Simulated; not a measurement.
# Run report: NbN, field-gradient calculation

The run: field-gradient calculation of NbN (Fm-3m, 2 atoms in the cell). Method and program: DFT, LDA, plane-wave PAW, default files, scalar-relativistic, spin-polarised.

It belongs to a series of runs on one base structure; here: functional LDA at the relaxed positions. Figures and captions count atoms from 1; the log counts them from 0 in places.

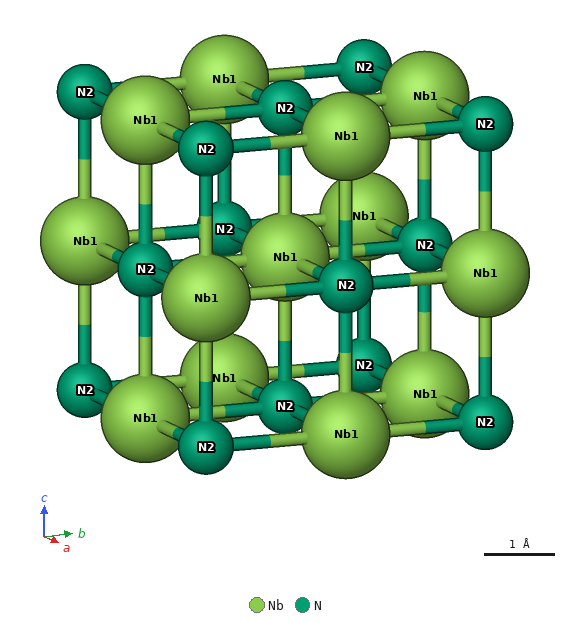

*The structure as given in the input (ball-and-stick view of the cell 4 times as large as that of the calculation, set on its symmetry axes, seen slightly off an axis; atoms are numbered from 1 in the order of the input).*

Input file:
```yaml
crystal:
  lattice:
    - [0.0, 2.1945, 2.1945]
    - [2.1945, 0.0, 2.1945]
    - [2.1945, 2.1945, 0.0]
  atoms:
    - { symbol: Nb, position: [0.5, 0.5, 0.5], spin: 2.0 }
    - { symbol: "N", position: [0.0, 0.0, 0.0] }
magnetization:
  spin_polarized: true
kpoints:
  mp_grid: { grid: [18, 18, 18] }
scf:
  occupations: { method: fermi_dirac, width: 0.05 }
hamiltonian:
  xc: lda
  pseudopotentials: { kind: paw }
output:
  forces: true
  stress: true
  populations: true
  efg:
    quadrupole_moments_barn: { Nb: -0.32, "N": 0.02044 }
    contact_densities: true
```

Machine: 1 thread of Intel Xeon (Sapphire Rapids), 64 GiB of memory available, shared host.

Launched with:
```bash
dft run input.yaml --threads 1 --pin off --max-ram 3072MiB --backend cpu --events-out ev --progress --plain --runs-dir out
```

Log:
```
Nb: output.efg is read without spin–orbit coupling, which moves field gradients at and beside such atoms by some per cent and up to a factor of two; PAW files take it under magnetization.noncollinear and magnetization.spin_orbit
Engine: dft, x86_64-unknown-linux-gnu
Pseudopotentials: kind: paw
Pseudopotential: Nb, paw, valence charge 13, recommended cutoff 420 eV (normal), Nb.paw
Pseudopotential: N, paw, valence charge 5, recommended cutoff 420 eV (normal), N.paw
Functional definition: SPW92
  exchange = slater_x
  correlation = pw_c
Crystal: 2 atoms, lattice volume = 21.137 Å³
Basis set: ecut = 420 eV, 411 PW (Γ)
Bands: 14, of which v1, the nominal top of the filled ones, is band 9 counted from 1 (8 counted from 0)
Symmetry: 48 space group operations
Space group: Fm-3m (ITA 225), of the structure as read, at distance tolerance 2.8e-5 Å
Magnetic group: BNS 225.116 (UNI 1618), of the structure as read, at distance tolerance 2.8e-5 Å
k-points: 195 of 5832
Non-local potential: Nb, projectors of the file, l = 0: 3, l = 1: 2, l = 2: 2, l = 3: 1
Non-local potential: N, projectors of the file, l = 0: 2, l = 1: 2, l = 2: 1
PAW form: soft (Blöchl's): semilocal exchange-correlation on the pseudo side does not see the compensation charge
PAW frozen core: Nb, regenerated for the run's functional, and the local potential with it (the file was generated under x = pbe(κ = 0.804, μ = 0.2195149727645171), c = pbe(β = 0.06672455060314922))
PAW frozen core: N, regenerated for the run's functional, and the local potential with it (the file was generated under x = pbe(κ = 0.804, μ = 0.2195149727645171), c = pbe(β = 0.06672455060314922))
PAW one-centre angular grid: Nb, 590 points (default); XC on 64 Gauss nodes
PAW one-centre angular grid: N, 110 points (default); XC on 64 Gauss nodes
Initial density: superposition of atomic densities (chi_scale 0.1, normalization cell, long waves kept (reshape's long-wave potential 0.00 eV rms))
Starting moments: Σ|m| = 2 μB on 1 of 2 sites
Initial wavefunctions: pseudopotential atomic-orbital guess
Functional: x = slater, c = lda
SCF iter   1: F=—  HF=-4819.707163 eV  |F-HF|=—  |Δ(HF+E_count)|=         —  Δρ=8.80e-2 (↑8.80e-2 ↓5.40e-2)  dr2=2.32e0  dr2_m=6.33e-1  M=0.138 μB ∫|m|=0.160 μB  β_m=0.30  ethr=3.10e-3  ⟨swp⟩=5.1  Hψ=26695  notcnv=0
Mixer restart at iter 1: flushing history
preconditioner: auto → none  [metal: Δε(μ)=0.015 eV  Ē_g=20.494 eV  σ=0.050 eV  W_gap=0.07  n_scr=8 (ndim 8)  ℏωp=32.3 eV  f_vac=0.000  D(μ)=0.81/eV (n_scr^D=8)  sad-step TF]
SCF iter   2: F=—  HF=-4819.284304 eV  |F-HF|=—  |Δ(HF+E_count)|=   4.23e-1  Δρ=6.04e-2 (↑6.04e-2 ↓3.66e-2)  dr2=8.56e-1  dr2_m=3.24e-1  M=0.104 μB ∫|m|=0.121 μB  β_m=0.56  ethr=3.10e-3  ⟨swp⟩=2.0  Hψ=10300  notcnv=0  defer=182
SCF iter   3: F=—  HF=-4818.910314 eV  |F-HF|=—  |Δ(HF+E_count)|=   3.74e-1  Δρ=1.12e-2 (↑1.12e-2 ↓7.93e-3)  dr2=2.73e-2  dr2_m=1.12e-2  M=0.025 μB ∫|m|=0.031 μB  β_m=0.60  ethr=3.10e-3  ⟨swp⟩=2.5  Hψ=9404  notcnv=0  defer=182
SCF iter   4: F=—  HF=-4818.903329 eV  |F-HF|=—  |Δ(HF+E_count)|=   6.98e-3  Δρ=2.04e-3 (↑1.47e-3 ↓2.04e-3)  dr2=1.87e-3  dr2_m=9.68e-5  M=0.003 μB ∫|m|=0.006 μB  β_m=0.66  ethr=1.52e-4  ⟨swp⟩=2.1  Hψ=9700  notcnv=0  defer=172
SCF iter   5: F=—  HF=-4818.907138 eV  |F-HF|=—  |Δ(HF+E_count)|=   3.81e-3  Δρ=5.53e-4 (↑2.43e-4 ↓5.53e-4)  dr2=7.06e-5  dr2_m=1.81e-5  M=0.001 μB ∫|m|=0.003 μB  β_m=0.83  ethr=1.04e-5  ⟨swp⟩=2.1  Hψ=7970  notcnv=0  defer=171
SCF iter   6: F=—  HF=-4818.907369 eV  |F-HF|=—  |Δ(HF+E_count)|=   2.30e-4  Δρ=8.98e-5 (↑8.98e-5 ↓3.46e-5)  dr2=1.77e-6  dr2_m=4.07e-7  M=0.000 μB ∫|m|=0.000 μB  β_m=0.91  ethr=3.92e-7  ⟨swp⟩=2.1  Hψ=7808  notcnv=0  defer=171
SCF iter   7: F=—  HF=-4818.907368 eV  |F-HF|=—  |Δ(HF+E_count)|=   2.64e-7  Δρ=1.76e-5 (↑5.29e-6 ↓1.76e-5)  dr2=8.91e-8  dr2_m=1.77e-8  M=0.000 μB ∫|m|=0.000 μB  β_m=0.90  ethr=9.83e-9  ⟨swp⟩=2.3  Hψ=8092  notcnv=0  defer=171
SCF iter   8: F=—  HF=-4818.907368 eV  |F-HF|=—  |Δ(HF+E_count)|=   1.31e-9  Δρ=6.69e-6 (↑6.69e-6 ↓2.60e-6)  dr2=2.09e-8  dr2_m=1.05e-9  M=-0.000 μB ∫|m|=0.000 μB  β_m=0.83  ethr=4.95e-10  ⟨swp⟩=2.5  Hψ=8774  notcnv=0  defer=171
SCF iter   9: F=—  HF=-4818.907368 eV  |F-HF|=—  |Δ(HF+E_count)|=   3.16e-9  Δρ=2.48e-6 (↑2.48e-6 ↓9.40e-7)  dr2=2.70e-9  dr2_m=1.39e-10  M=-0.000 μB ∫|m|=0.000 μB  β_m=0.91  ethr=1.16e-10  ⟨swp⟩=1.5  Hψ=6205  notcnv=0  defer=171
SCF iter  10: F=-4818.907368 eV  HF=-4818.907368 eV  |F-HF|=7.55e-11  |Δ(HF+E_count)|=  4.13e-10  Δρ=4.34e-7 (↑4.34e-7 ↓1.81e-7)  dr2=8.54e-11  dr2_m=4.27e-12  M=-0.000 μB ∫|m|=0.000 μB  ethr=1.50e-11  ⟨swp⟩=3.2  Hψ=16202  notcnv=0
SCF 1 converged in 10 iterations: F = -4818.907368 eV  dr2 = 8.54e-11
  greatest PAW one-centre occupation: 0.997 electrons in one spin orbital (limit 2), on the Nb atom at site 0 (counted from 0), in its partial waves of l = 0
```

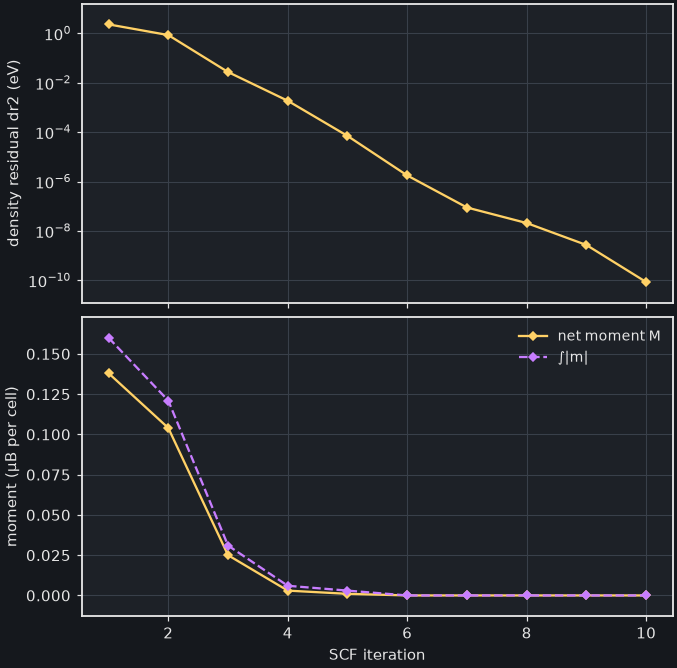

*Convergence of the self-consistent field: density residual dr2 and magnetic moment against the SCF iteration.*

The residual falls at every step. The net moment goes from 0.1 to 0.0 μB per cell, and ∫|m| falls to zero.

```
WARN: the starting moments were not kept: the SCF closed with an absolute magnetisation of 1.2e-6 μB, where they sum to 2 μB in size (1 site). That is at most 0.1 of that sum. Measured as dr2_m measures the in/out step, that magnetisation stands 7.0e-13 eV from none, at or under the dr2_threshold of 1.0e-7 eV: it is no larger than a step whose dr2_m would equal this threshold. The system may hold no moment; this SCF shows only that its start led to no more than that. To try another start: raise the starting moments (crystal.atoms[].spin, magnetization.per_species, magnetization.initial_magnetization, or on a non-collinear deck that types none of these the spinor_matrix: blocks that start its atoms; where the total moment is fixed, keep their sum and leave initial_magnetization as it is; typed ones take the place of any that the run laid by itself, positive ones on a crystal's lanthanoids without a Hubbard term where scf.initial_density.shell_occupations: [] is typed) or, if the notice of its spin-set hold's release reads "site moments contracting" or "site moments show no strong build", lengthen the hold (scf.mixing.spin_hold: { on: { confirm: 4 } }). Each may lead to a state that holds a moment. A second SCF, from the converged charge density, with the starting moments and any scf.initial_density.shell_occupations laid on it anew, would have followed, and was not run: the deck does not ask for one (magnetization.retry_lost_moments is false, the default). To let it run, set magnetization.retry_lost_moments: true and run the deck again, where that key's refused combinations let it; where memory then withholds it, that run's warning says so.
SCF converged after 10 iterations
Magnetization: -0.0000 μB (9.0000 up, 9.0000 down)
Absolute magnetization: 0.0000 μB (∫|ρ↑−ρ↓|, with the PAW one-centre terms)
Spin contamination: 0.0000 ħ² per cell (⟨S²⟩ above its minimum at these occupations)
Per-site moments (μB) at R_I (Å): [(2.1656091182121917e-7, 0.90523125), (-6.562735768722371e-7, 0.90523125)]
Free energy (F): -4818.907368 eV
Harris-Foulkes:  -4818.907368 eV  (|F-HF|=7.55e-11)
Internal energy: -4818.899626 eV  (E = F + TS)
E sigma→0 (E₀):  -4818.903497 eV
Entropy (-TS):   -0.007743 eV (-3.871 meV/atom)
Fermi energy:    20.368645 eV
--- Per-component energies (eV) ---
  E_band       = -12.936153
  E_kinetic    = 528.750614
  E_local      = -725.824421  (includes V_loc(G=0)·N_el)
  E_nonlocal   = 169.622646
  E_hartree    = 217.732487
  E_xc         = -235.556785
  E_vxc        = -290.822708  (∫ρ·V_xc dr)
  E_paw        = -3082.641611  (= ΣΔE_a)
  E_vpaw       = -130.127391  (= ΣTr[D̂ρ^β])
  E_aug_tail   = 0.000095  (compensation charges beyond the density's cutoff)
  E_ewald      = -1691.488391
  E_core_change = 0.505738  (= ΣΔE_core)
  E_smearing   = -0.007743  (= −TS)
  E_closure    = 0.000000  (closes the sum)
  Σ components = -4818.907368   (vs F -4818.907368, Δ=0.00e0)
--- Forces (eV/Å), atoms counted from 1 ---
  atom   1  Nb     0.00000000    -0.00000000     0.00000000
  atom   2  N     -0.00000000     0.00000000    -0.00000000
  max |Σ_I F_I| component: 2.20e-29 eV/Å
--- Stress (GPa, compression-positive) ---
       -7.656191      -0.000000       0.000000
        0.000000      -7.656191      -0.000000
        0.000000      -0.000000      -7.656191
  P = ⅓ Tr σ = -7.6562 GPa (-76.562 kbar)
--- PAW observables at the nuclei: V_zz in 10²¹ V/m², potentials from the cell's mean, atoms counted from 1 ---
  atom   1  Nb V_zz =    -0.000000   η = 0.0000   by run symmetry: forbidden   C_q = +0.0000 MHz
            electrostatic potential = -6145.858129 V   contact ρ = 538564.871273 e/Å³   contact ρ_s (e/Å³): all electrons +0.000002, valence +0.000003
  atom   2  N  V_zz =    +0.000000   η = 0.0000   by run symmetry: forbidden   C_q = +0.0000 MHz
            electrostatic potential = -526.118043 V   contact ρ = 1390.700641 e/Å³   contact ρ_s (e/Å³): all electrons -0.000005, valence -0.000006
--- Band table (eV; the first three rows and the last of 390) ---
  k-point 0 ↑: bands = ["-35.8606", "-11.5742", "-11.5742", "-11.5742", "2.9274", "17.0230", "17.0230", "17.0230", "18.3288", "18.3288", "18.3288", "20.1849", "20.1849", "23.7082"]
  k-point 1 ↑: bands = ["-35.8565", "-11.6098", "-11.5770", "-11.5770", "2.9973", "16.6312", "16.7188", "16.7188", "18.4522", "18.4522", "18.5508", "20.5168", "20.5168", "23.8905"]
  k-point 2 ↑: bands = ["-35.8444", "-11.7112", "-11.5853", "-11.5853", "3.1998", "15.8317", "16.0919", "16.0919", "18.7249", "18.7249", "18.9066", "21.3163", "21.3163", "24.3805"]
  k-point 194 ↓: bands = ["-35.6741", "-12.2483", "-12.1533", "-11.9627", "4.2881", "13.7108", "14.3540", "14.3543", "19.7012", "20.7941", "23.2128", "23.8541", "24.9249", "31.7248"]
--- Löwdin populations: 2 sites ---
  site symbol       q [e]    m [muB]
     0     Nb     12.3269     0.0000
     1      N      5.6062    -0.0000
  spilling = 0.003717 (of n_electrons = 18.000000)
```

File populations.tsv:
```
# site	symbol	l	j	q_up	q_dn
# orbitals = lowdin
# n_electrons = 18.000000
# spilling = 0.003717
0	Nb	0_4S	-	0.952680	0.952680
0	Nb	0_5S	-	0.226042	0.226042
0	Nb	1_4P	-	2.990787	2.990787
0	Nb	2_4D	-	1.993917	1.993917
1	N	0_2S	-	0.723033	0.723033
1	N	1_2P	-	2.080091	2.080092
```

Results in brief:

| quantity | value |
| --- | --- |
| outcome | converged |
| space group (tolerance 0.01 Å) | Fm-3m (225) |
| electrons treated | 18 |
| free energy | −4818.9074 eV |
| Fermi energy | 20.369 eV |
| net moment of the cell | 0.00 μB |
| integrated absolute moment | 0.00 μB |
| pressure | −7.66 GPa |
| field gradient V_zz (10²¹ V/m²) | zero at all sites |
| largest force (length of the vector) | under 0.001 eV/Å |
| wall time | 9.4 s |
| peak memory | 0.49 GiB |

Remarks:

Warnings of the run: the field gradients leave out spin–orbit coupling; some starting moments were not kept. The cell is under a tension of 7.7 GPa at this level, so it is not at its equilibrium volume.
